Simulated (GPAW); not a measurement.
Consider VF3 (P-1).

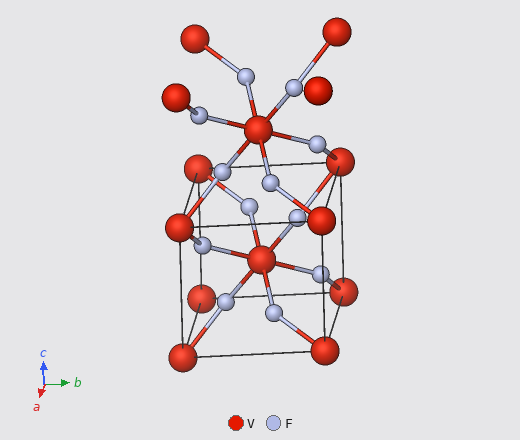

The structure (vanadium red, fluorine light blue). Bonds to atoms that aren't drawn are left out. 1×1×2 cells are drawn. Some periodic images of atoms are drawn too.

```xyz
8
Lattice="5.0520 0.0000 0.0000 2.4922 4.4022 0.0000 2.4816 1.4412 4.4587" Properties=species:S:1:pos:R:3 pbc="T T T"
V     0.0000    0.0000    0.0000
V     5.0129    2.9217    2.2293
F     4.4164    1.4904    1.0976
F     3.4430    2.7089    3.3388
F     4.0311    4.2190    1.1270
F     5.6093    4.3530    3.3611
F     6.5827    3.1346    1.1199
F     5.9946    1.6245    3.3317
```

Absorber: atom 1, with 2 F at 1.92 Å, 2 F at 1.95 Å and 2 F at 1.96 Å (octahedral, site symmetry -1). Method: GPAW, LDA + U (V 3 eV), full core hole (charged cell), 8-atom cell with 5.1 Å between holes, 3×3×3 k points, dipole transitions, Gaussian full width 1.01 eV up to 4 eV, rising linearly to 3.5 eV at 25 eV.

Q: Where do the maxima of the V K edge fall?

Main maxima up to 30 eV above the zero (height): 4.6 eV (0.23), 19.6 eV (3.88) and 23.7 eV (2.92). A K edge sees empty p states. The first eV above the zero hold little dipole weight, as the lowest empty bands are of d character; the main edge, of 4p character, rises through 0.6 near 12 eV above the zero. 

The V K spectrum (energy from the lowest empty level; intensity scaled to a mean of 1 over the first 20 eV; polarised curves are means over the symmetry-equivalent atoms):

| E (eV) | isotropic | ε ∥ x | ε ∥ y | ε ∥ z |
| --- | --- | --- | --- | --- |
| -2.0 | 0.00 | 0.00 | 0.00 | 0.00 |
| -0.5 | 0.00 | 0.00 | 0.00 | 0.00 |
| 1.0 | 0.01 | 0.01 | 0.01 | 0.01 |
| 2.5 | 0.04 | 0.04 | 0.04 | 0.04 |
| 4.0 | 0.17 | 0.20 | 0.18 | 0.14 |
| 5.5 | 0.08 | 0.08 | 0.09 | 0.06 |
| 7.0 | 0.01 | 0.01 | 0.02 | 0.01 |
| 8.5 | 0.05 | 0.05 | 0.04 | 0.05 |
| 10.0 | 0.18 | 0.18 | 0.17 | 0.20 |
| 11.5 | 0.62 | 0.59 | 0.59 | 0.67 |
| 13.0 | 1.15 | 1.06 | 1.11 | 1.29 |
| 14.5 | 1.61 | 1.63 | 1.74 | 1.47 |
| 16.0 | 2.05 | 2.14 | 2.38 | 1.64 |
| 17.5 | 2.98 | 2.97 | 3.16 | 2.82 |
| 19.0 | 3.77 | 3.46 | 3.57 | 4.29 |
| 20.5 | 3.60 | 3.14 | 3.25 | 4.40 |
| 22.0 | 2.88 | 2.64 | 2.82 | 3.18 |
| 23.5 | 2.92 | 3.19 | 3.30 | 2.26 |
| 25.0 | 2.65 | 3.15 | 3.08 | 1.71 |
| 26.5 | 2.09 | 2.29 | 2.16 | 1.81 |
| 28.0 | 1.80 | 1.74 | 1.69 | 1.97 |
| 29.5 | 1.60 | 1.52 | 1.53 | 1.76 |
| 31.0 | 1.52 | 1.49 | 1.42 | 1.65 |

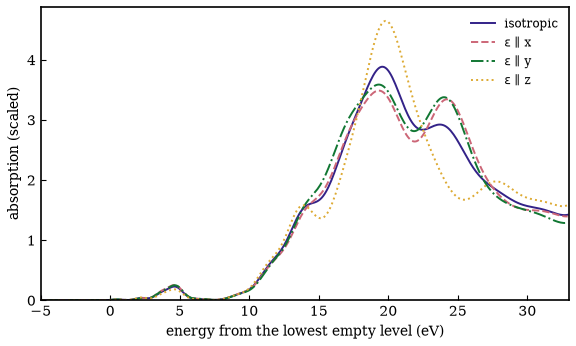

The V K edge.

The hole lies in one spin channel, while the script sums the empty states of both and takes the lower zero; where the two channels are split, this blurs and shifts the curve. Quadrupole 1s→3d transitions, which feed the pre-edge, are not in the dipole spectrum. The crystal has 2 inequivalent V sites and not all are shown here, while a measurement adds them all. The spins start antiferromagnetically in a simple order, which needn't be the measured one; gap and edge can depend on it. The holes are only 5.1 Å apart, so the shape is probably not converged with cell size; no larger cell was run here. The mesh is coarse (0.50 Å⁻¹ between points), so small maxima may be mesh ripples. Lifetime broadening is put in by hand, and intensities beyond about 20 eV depend on it and on the partial waves. The structure is a computed Materials Project entry and may be a hypothetical form.

Run times and hardware (GPAW, LDA+U, spin-polarised, VF3, 8 atoms, cutoff 500 eV), all on 4 MPI ranks of Intel Xeon Platinum 8375C at 2.90GHz (Ice Lake), shared host:

| run | k-mesh | spectrum's k-mesh | empty bands | core hole | wall time |
| --- | --- | --- | --- | --- | --- |
| SCF | 4×3×3 | – | – | – | 98 s |
| core-level spectrum | 3×3×3 | 3×3×3 | 72 | FCH | 63 s |

[Banner, clock and machine lines of the logs are left out without a mark of their own.]

[Logs are printed without paths, hosts, clocks, repeated set-up lines and the standing remarks that a program may print on its own settings, such as how far it seeks lower states.]

[Hosts, paths, dates, database ids (printed as entryN), source tags and the programs' standing remarks are cut or masked in the printed files.]

[Lists of maxima count a maximum above −3 eV only where it reaches 4 % of the highest in the window and stands out from its surroundings by 2 % of it (1.5 % where it reaches 55 %); shoulders and weaker maxima are passed over, and of the rest the first, up to two pre-edge ones and the few strongest are named.]
